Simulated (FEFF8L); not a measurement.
# Fine structure above the Ge K edge of ZrGeS

ZrGeS (space group P4/nmm, No. 129), a = 3.626 Å and c = 8.019 Å. The EXAFS of the Ge atoms was computed with FEFF from the structure: scattering paths within 5.3 Å, amplitude factor 0.9. Left: the oscillations, weighted by k². Right: the size of their Fourier transform over k from 3 to 14.5 1/Å. Ticks at the foot mark the neighbours' distances.

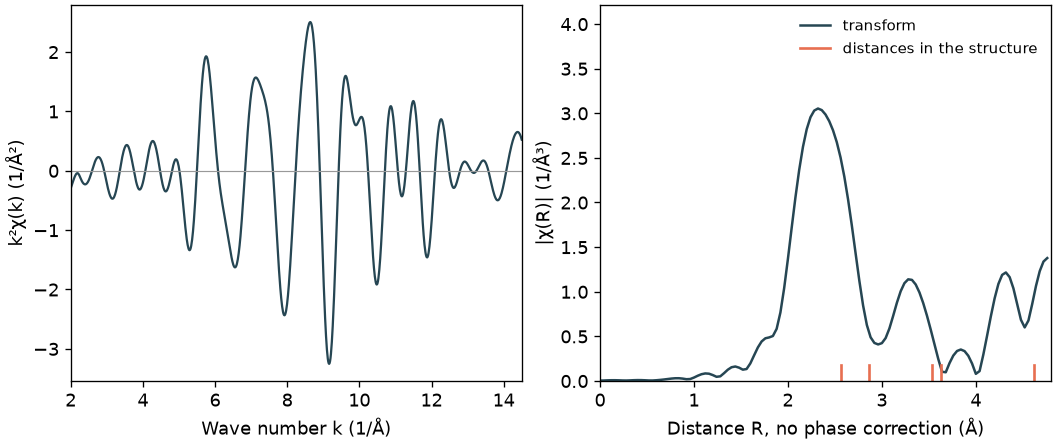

The nearest neighbours are four Ge at 2.56 Å, four Zr at 2.86 Å, four S at 3.53 Å and four Ge at 3.63 Å. The transform's peaks needn't stand at these distances: no phase correction is made, shells interfere, scattering over several neighbours adds peaks of its own, and a heavy neighbour alone can give two peaks. Thermal motion is put in for 10 K by a Debye model, whose Debye temperature of 250 K is assumed. As all pairs share one Debye temperature, stiff bonds come out too soft and soft ones too stiff.

Measured cost of this study's runs, whether or not they are used above (FEFF8L, ZrGeS, core hole full), all on 1 thread of Arm Neoverse N1, shared host:

| run | wall time |
| --- | --- |
| EXAFS paths | 15 s |
| EXAFS from stored paths | 0.07 s |

Each time is that of one step. Some steps read the files of earlier runs, which need not all be listed here.
